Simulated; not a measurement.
# SiC (F-43m): As_Si, q = −1, part 2 of 2

How does the lattice of SiC (F-43m) respond to As_Si at charge −1, and which states lie at the filling edge? The model is a cell of 54 host atoms with 1 Si taken out and 1 As put in.

Plane-wave PAW DFT, PBE; relaxation and single points of a defect supercell at fixed charge in a uniform background.

So far: The starting structure; Relaxation, PBE.

## (2) Relaxation, PBE (continued)

Level of this step: plane-wave PAW DFT, PBE; relaxation of all atoms of a defect supercell at fixed charge in a uniform background; PAW set soft_1.

Relaxation path:

```csv
step,energy less that of the first step (eV),largest force component (eV/Å)
1,0.0000,2.1001
2,-1.2149,1.0547
3,-1.5145,1.1544
4,-1.6790,0.1751
5,-1.6878,0.0778
6,-1.6825,0.1995
7,-1.6910,0.0363
8,-1.6875,0.2220
9,-1.6918,0.0189
10,-1.6916,0.0361
11,-1.6920,0.0102
12,-1.6920,0.0082
13,-1.6920,0.0025
```

Relaxation steps 6, 8, 10 were tried and not accepted.

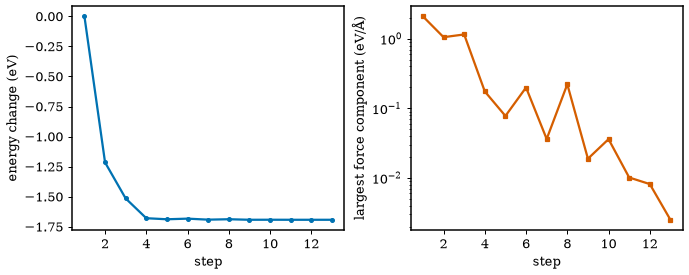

Energy and largest force along the relaxation.

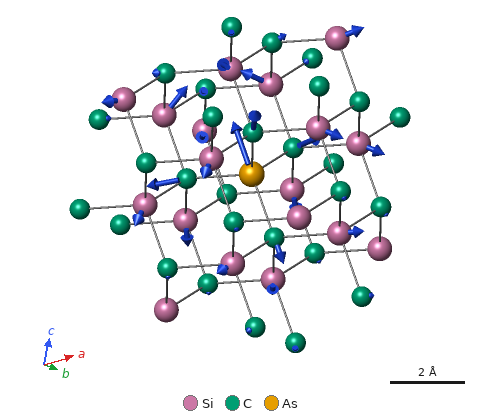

Displacements in the relaxation from the typed sites near the centre, exaggerated, the mean shift taken out; the longest in the cell stands for 0.07 Å.

The atoms that moved most (Å, from the sites as typed, ahead of the random displacement, the mean shift of all atoms taken out):

```
atom      dx      dy      dz  length
As35   0.038   0.038  -0.038   0.065
 C18   0.025  -0.032  -0.025   0.048
 C30  -0.032   0.025  -0.025   0.048
 C36   0.025   0.025   0.032   0.048
Si31  -0.003  -0.003  -0.038   0.038
Si13  -0.003   0.038   0.003   0.038
Si25   0.038  -0.003   0.003   0.038
 C34  -0.016  -0.016   0.016   0.028
```

The largest force component ends at 0.0025 eV/Å, within the tolerance of 0.01 eV/Å. The energy fell by 1.69 eV, counted from the randomly displaced start.

Neighbours of As35 at the end:

```
atom  distance (Å)
 C36         1.923
 C30         1.923
 C18         1.923
 C34         1.990
Si25         3.039
Si31         3.039
Si13         3.039
Si23         3.116
 Si5         3.116
Si53         3.116
Si47         3.116
Si29         3.116
Si17         3.116
Si21         3.168
Si51         3.168
Si33         3.168
```

## (3) Levels and charges at this geometry

Defect states can disperse in a cell of this size, so the energy is taken again at a 2×2×2 shifted mesh, on the relaxed structure. This run also reports how far each state near the gap is spread, and the spin density at the nuclei.

The sampling is now a 2×2×2 shifted mesh.

Input file qm1_M2.point/input.yaml:

```yaml
crystal:
  checkpoint: "../qm1_M2.relax_smeared.run"
  host: checkpoint
total_charge: -1
basis:
  ecutwfc: 420
  xc_grid: 2
hamiltonian:
  xc: pbe
  pseudopotentials: { kind: paw, paw: { folder: soft_1 } }
kpoints:
  mp_grid: { grid: [2, 2, 2], shift: [0.5, 0.5, 0.5] }
magnetization:
  spin_polarized: true
  initial_magnetization: 2
  spin_locking: { lock_magnetization: hard }
scf:
  occupations: { method: fermi_dirac, width: 0.01 }
  max_iter: 60
output:
  forces: true
  eigenvalues: true
  charged_corrections:
    epsilon: 7.06
    static_epsilon: 10.43
    defect_position: [0.333333, 0.666667, 0.666667]
  eigenstates: { localisation: true }
  populations: true
  efg: {}
  band_densities: [{ bands: [v1, v1] }, { bands: [c1, c1] }]
  write_density: true
  write_potential: true
  volumetric_format: npy
  elf: true
checkpoint:
  read: "../qm1_M2.relax_smeared.run"
  write: "../qm1_M2.point.run"
  compress: false
  write_wavefunctions: false
  write_every: 100000
```

The run is started by

```console
dft run input.yaml --threads 4 --pin off --max-ram 7536MiB --backend cpu --events-out ev --progress --plain --runs-dir out
```

Numbers of over 12 decimals in the logs are rounded to 6 here.

What it wrote:

```text
[...]
Warning: at least one further symmetry operation maps every atom of the structure, as the run holds it, onto an atom to within 1.44e-5 (fractional), and is not used: to satisfy it, and what else the atoms miss by up to 2.00e-5, twice [...]
crystal.checkpoint: the structure is that of <dir>, a `relax` run, at its step 13: its result, under pbe at a charge of -1 e; 54 atoms read, 0 with a starting moment; crystal.structure_sha256 for this input is
[...]
Crystal: 54 atoms, lattice volume = 566.950 Å³
Basis set: ecut = 420 eV, 11017 PW (Γ), exchange–correlation on 128×128×128 points (8 copies of the dense FFT grid, shifted against one another)
Bands: 169, of which v1, the nominal top of the filled ones, is band 114 counted from 1 (113 counted from 0)
Symmetry: 1 space group operations
[...]
k-points: 4 of 8 (time reversal used)
[...]
Starting moments: Σ|m| = 2 μB on 54 of 54 sites; this step starts from the density that it was given
[...]
iter 1 solved again at ethr=4.11e-4 eV; its pass at ethr=3.10e-3 eV (dr2=9.36e-1 eV) is discarded
[...]
SCF iter   9: F=-28158.592041 eV  HF=-28158.592041 eV  |F-HF|=1.00e-9  |Δ(HF+E_count)|=   1.26e-8  Δρ=3.01e-7 (↑3.01e-7 ↓2.85e-7)  dr2=1.07e-9  dr2_m=1.84e-10  M=2.000 μB ∫|m|=2.027 μB  ethr=9.81e-12  ⟨swp⟩=7.9  Hψ=6638  notcnv=0
SCF 1 converged in 9 iterations: F = -28158.592041 eV  dr2 = 1.07e-9
[...]
SCF converged after 9 iterations
Stability checked in part: among states of this total moment the steps that led to this state did not find it unstable. No probe was made; neither looks for a lower state of another moment (fixed_total_moment; see scf.lower_state_search)
Magnetization: 2.0000 μB (115.0000 up, 113.0000 down)
Absolute magnetization: 2.0329 μB (∫|ρ↑−ρ↓|, with the PAW one-centre terms)
[...]
Per-site moments (μB) at R_I (Å): [(0.00739821, 0.778462), (0.00319741, 0.778473), (0.00683447, 0.781146), [... 51 left out ...]
Free energy (F): -28158.592041 eV
[...]
Internal energy: -28158.590537 eV  (E = F + TS)
E sigma→0 (E₀):  -28158.591289 eV
Entropy (-TS):   -0.001504 eV (-0.028 meV/atom)
Fermi energy:    11.802894 (↑ 12.276281, ↓ 10.330369) eV
[...]
--- Forces (eV/Å), atoms counted from 1 ---
  atom   1  Si    -0.41337324     0.19683576    -0.21465865
  atom   2  C      0.00707606     0.01331799     0.01049463
  [... 10 atoms left out ...]
  atom  13  Si     0.43161216    -0.55962708    -0.42089856
  [... 4 atoms left out ...]
  atom  18  C      0.24043506     0.00879199    -0.15516144
  [... 6 atoms left out ...]
  atom  25  Si    -0.55896989     0.43362674    -0.42178879
  [... 3 atoms left out ...]
  atom  29  Si    -0.00159889     0.08364058    -0.26790582
  atom  30  C      0.00838394     0.24104979    -0.15478902
  atom  31  Si     0.43116308     0.43217458     0.48880515
  [... 2 atoms left out ...]
  atom  34  C      0.07588986     0.07699763     0.04588248
  atom  35  As    -0.77011026    -0.77068682     0.61046501
  atom  36  C      0.15153187     0.15263384     0.01124897
  [... 10 atoms left out ...]
  atom  47  Si    -0.00622422     0.27692980    -0.10032365
  [... 7 atoms left out ...]
  max |Σ_I F_I| component: 2.46e-6 eV/Å
--- PAW observables at the nuclei: V_zz in 10²¹ V/m², potentials from the cell's mean, atoms counted from 1 ---
  [... 24 lines on atoms farther from the defect left out ...]
  atom  13  Si V_zz =    +0.953813   η = 0.8550   by run symmetry: allowed
            electrostatic potential = -1361.907303 V   contact ρ = 12872.731140 e/Å³   contact ρ_s (e/Å³): all electrons +0.078116, valence +0.085691
  [... 8 lines on atoms farther from the defect left out ...]
  atom  18  C  V_zz =    +2.287746   η = 0.0428   by run symmetry: allowed
[...]
atom  25  Si V_zz =    +0.953185   η = 0.8558   by run symmetry: allowed
[...]
atom  29  Si V_zz =    +0.975454   η = 0.2852   by run symmetry: allowed
[...]
atom  30  C  V_zz =    +2.287532   η = 0.0426   by run symmetry: allowed
[...]
atom  31  Si V_zz =    +0.994082   η = 0.9366   by run symmetry: allowed
[...]
atom  34  C  V_zz =    +2.265619   η = 0.0159   by run symmetry: allowed
[...]
atom  35  As V_zz =    +1.811748   η = 0.0340   by run symmetry: allowed
[...]
atom  36  C  V_zz =    +2.327249   η = 0.0534   by run symmetry: allowed
[...]
atom  47  Si V_zz =    +0.905578   η = 0.4181   by run symmetry: allowed
[...]
--- Charged-cell corrections in eV (Makov–Payne, q = -1.000 e, ε = 7.060 of the electrons, 10.430 with the ions) ---
[...]
E_corr1          = +0.355884  (monopole, q²α_M/2εL)
  F Makov-Payne    = n/a  (the rows are of the electrons' constant alone; dft place-levels tells what screens the charge)
[...]
--- Band table (eV; the first three rows and the last of 8) ---
[...]
[... further k-points left out ...]
--- Löwdin populations: 54 sites ---
  site symbol       q [e]    m [muB]
     0     Si      3.0286     0.0426
     1      C      4.9333     0.0126
  [... 10 atoms left out ...]
    12     Si      3.0395     0.0538
  [... 4 atoms left out ...]
    17      C      4.8761     0.0277
  [... 6 atoms left out ...]
    24     Si      3.0395     0.0538
  [... 3 atoms left out ...]
    28     Si      3.0303     0.0467
    29      C      4.8761     0.0276
    30     Si      3.0390     0.0520
  [... 2 atoms left out ...]
    33      C      4.8758     0.0381
    34     As     13.9054     0.0878
    35      C      4.8793     0.0297
  [... 10 atoms left out ...]
    46     Si      3.0323     0.0513
  [... 7 atoms left out ...]
  spilling = 0.010097 (of n_electrons = 228.000000)
--- Band densities, each state counted as filled ---
  window                                       electrons  max residual (eV)  cut levels
  bands: [v1, v1]                    1.000000 + 1.000000             4.5e-4           0
  bands: [c1, c1]                    1.000000 + 1.000000             4.1e-4           0
```

It took 76 s on 4 threads of Arm Neoverse V1, shared host; peak memory 2.2 GiB; 4.7 min of CPU time.

The column dr2 measures how far the density is from self-consistency, as an energy; F and HF (Harris–Foulkes) agree once it is small.

Under PBE at a 2×2×2 shifted mesh the largest force component on this structure is 0.77 eV/Å, so it isn't at rest in these settings.

From eigenstates.tsv, first k-point; energies on the run's zero. The participation number counts the atoms that a state is spread over, of 54; bands count from 0.

```
spin  band  energy (eV)  occupation  participation  largest share on  share
down   107        8.612        1.00           37.2               C22   0.05
down   108        8.708        1.00           39.4               C40   0.04
down   109        8.815        1.00           41.5               C40   0.04
down   110        8.819        1.00           40.5               C10   0.05
down   111        9.331        1.00           39.5               C40   0.04
down   112        9.332        1.00           39.8               C40   0.04
down   113       11.827        0.00           46.5              As35   0.05
down   114       11.909        0.00           48.9              As35   0.04
down   115       12.001        0.00           50.1              As35   0.03
down   116       12.429        0.00           38.8              As35   0.08
down   117       12.607        0.00           49.5              As35   0.04
  up   111        9.316        1.00           39.5               C40   0.04
  up   112        9.319        1.00           39.7               C40   0.04
  up   113       11.594        1.00           45.5              As35   0.05
  up   114       11.707        1.00           48.8              As35   0.04
  up   115       11.823        1.00           50.0              As35   0.03
  up   116       12.250        0.93           40.1              As35   0.07
  up   117       12.428        0.00           49.1              As35   0.04
  up   118       12.554        0.00           51.5              Si21   0.03
  up   119       12.748        0.00           38.9              As35   0.06
  up   120       12.882        0.00           46.1              Si17   0.03
  up   121       12.970        0.00           47.5              Si17   0.03
```

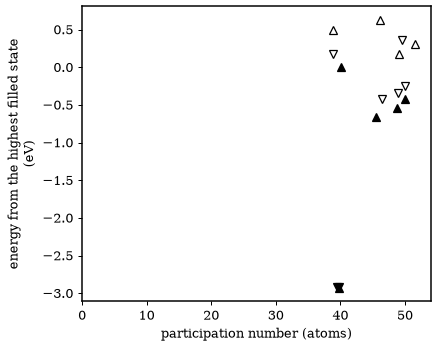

States next to the filling edge at the first k-point: energy against spread. Filled marks are occupied, open marks empty; triangles up and down are the spins.

Under PBE at the first k-point of a 2×2×2 shifted mesh, the highest filled state is spin up, spread over 40 of 54 atoms, and the lowest empty one, 0.42 eV below it, is spin down, spread over 47 of 54 atoms.

Valence electrons by atom (Löwdin), nearest atoms first, with the excess over far atoms of the same element, which can also hold differences between inequivalent host sites (the log counts sites from 0):

| atom | distance from the centre (Å) | electrons | excess |
| --- | --- | --- | --- |
| As35 | 0.07 | 13.905 | - |
| C34 | 1.92 | 4.876 | -0.056 |
| C30 | 1.94 | 4.876 | -0.056 |
| C18 | 1.95 | 4.876 | -0.056 |
| C36 | 1.95 | 4.879 | -0.053 |
| Si25 | 3.09 | 3.039 | 0.011 |
| Si13 | 3.09 | 3.039 | 0.011 |
| Si31 | 3.10 | 3.039 | 0.010 |

The atoms' spheres hold 0.35 of the 2 μB, none over 0.03 μB.

Isotropic hyperfine couplings from the contact spin densities (Fermi contact term with core polarisation, no dipolar part), the largest:

| atom | isotope | distance from the centre (Å) | contact spin density (e/Å³) | A (MHz) |
| --- | --- | --- | --- | --- |
| As35 | 75As | 0.07 | 4.11 | 234.0 |
| C34 | 13C | 1.92 | 0.444 | 36.9 |
| C36 | 13C | 1.95 | 0.378 | 31.5 |
| C18 | 13C | 1.95 | 0.352 | 29.3 |
| C30 | 13C | 1.94 | 0.352 | 29.3 |
| C10 | 13C | 5.68 | 0.286 | 23.9 |
| C38 | 13C | 5.68 | 0.243 | 20.2 |
| C12 | 13C | 3.62 | 0.236 | 19.6 |
| C8 | 13C | 3.64 | 0.224 | 18.6 |
| C40 | 13C | 5.68 | 0.224 | 18.6 |

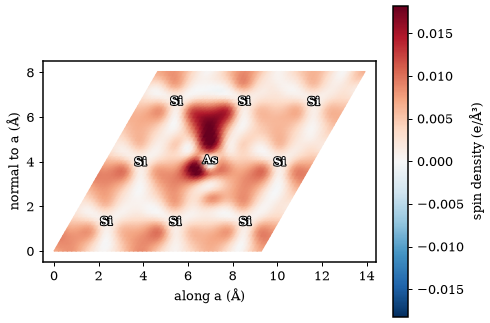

Spin density in the ac plane at fractional y = 0.667, through the centre, with atoms of Si and As within 0.45 Å of it.

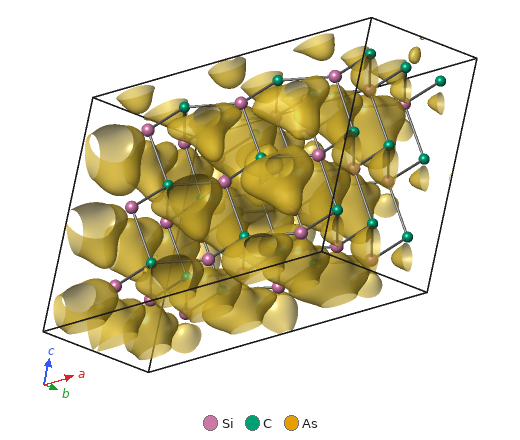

Surface of spin density = 0.0064 e/Å³, which holds about 50 % of the integral of its size.

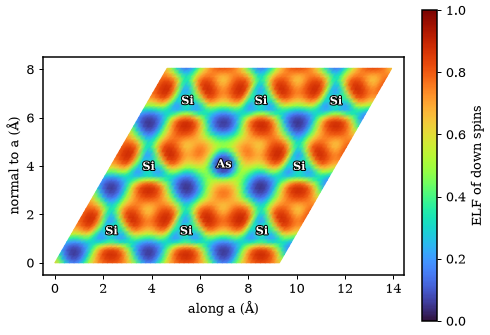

ELF of down spins in the ac plane at fractional y = 0.667, through the centre, with atoms of Si and As within 0.45 Å of it. It is the smooth field of the valence electrons, not physical close to the nuclei.

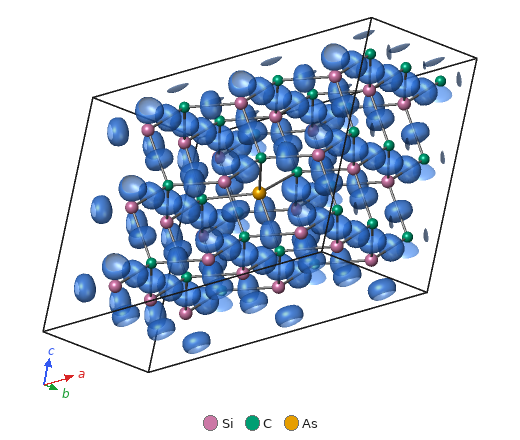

Surface of ELF of down spins = 0.85.

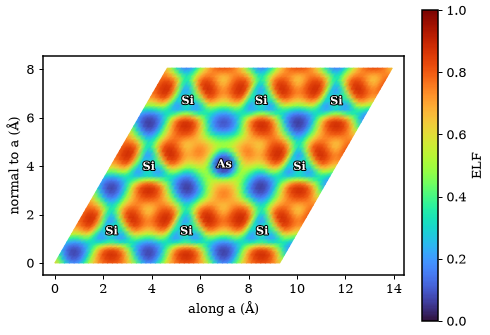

ELF in the ac plane at fractional y = 0.667, through the centre, with atoms of Si and As within 0.45 Å of it. It is the smooth field of the valence electrons, not physical close to the nuclei.

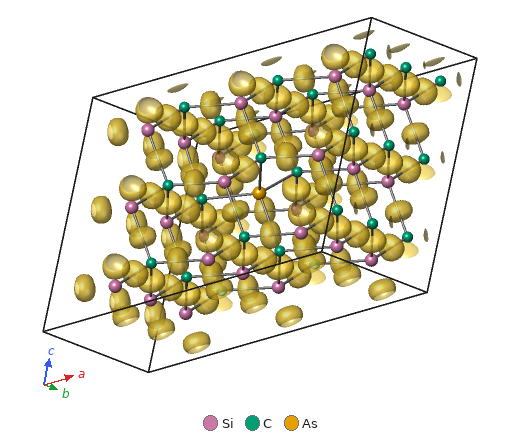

Surface of ELF = 0.85.

From the caveats of place-levels on the PBE run of this state at a 2×2×2 shifted mesh, each cut to its opening words:

- charge −1 (2 μB): it parts from the run at its places by a charge that spreads by about 2.8 Å along one vector (1.3 Å or more is wide), by its potential at epsilon 7.06, taken [...]
- charge −1 (2 μB): its alignment with the host at atomic sites is doubtful: the mean over the far sites moves by -0.0831 eV from their farther parts to their nearer, more than [...]
- charge −1 (2 μB): the host's ions (past the first shell or, of a walk that freed a part, those that it held) aren't shown at rest: they stand up to 0.037 Å off their sites, 0.80 [...]
- charge −1 (2 μB): its moments are held at its close (magnetization.spin_locking), by a field of 0.473 eV a Bohr magneton, and its energy and levels are of the state that this [...]

## (4) Results

- charge: −1
- total moment: 2.00 μB, locked in the input
- energy over the lowest state of this charge, uncorrected: 0.14 eV
- energy gained in the first finished relaxation of this state as set up: 1.69 eV, from the randomly displaced start
- largest displacement from the ideal sites: 0.07 Å
- neighbours of As35: C 1.92, C 1.92, C 1.92, C 1.99, Si 3.04, Si 3.04, Si 3.04 Å
- move of As35 off its site: 0.07 Å
- highest filled state at the first k-point: spin up, spread over 40 of 54 atoms
- lowest empty state at the first k-point: 0.42 eV below it, spin down, spread over 47 of 54 atoms

At charge −1 the cell relaxes by 1.69 eV from its start (a figure that depends in part on that start) in its first finished relaxation; after the last one (PBE) atoms stand up to 0.07 Å from the ideal sites; at the first k-point the highest filled state is spread over 40 of 54 atoms and the lowest empty one lies 0.42 eV below it. place-levels (PBE) holds charge −1 at 0 μB (lowest) and 2 μB (0.13 eV over the lowest). Another run of this charge, with another spin or start, lies 0.14 eV lower under PBE at a 2×2×2 shifted mesh, a margin that sampling or further relaxation can turn. The energy fell by 1.692 eV from the randomly displaced start; against the sites as typed, As35 ends farthest off, by 0.07 Å, once the mean shift is taken out. Under PBE the spin or a carrier reads as spread out; as far as it is, those hyperfine couplings shrink as the cell grows and aren't those of a centre alone. What this leaves open: PBE makes the gap too small and tends to spread out bound carriers; force components of up to 0.77 eV/Å remain in a run at the final settings.

[Logs are printed without paths, hosts, clocks, repeated set-up lines and the standing remarks that a program may print on its own settings, such as how far it seeks lower states.]

[Hosts, paths, dates, database ids (printed as entryN), source tags and the programs' standing remarks are cut or masked in the printed files.]

[A defect's name tells the site on which it was built; relaxed atoms can leave that site.]

[For some hosts the program warned that the k-mesh of the response run may be too coarse for force constants and the static dielectric constant; such warnings are not shown here.]
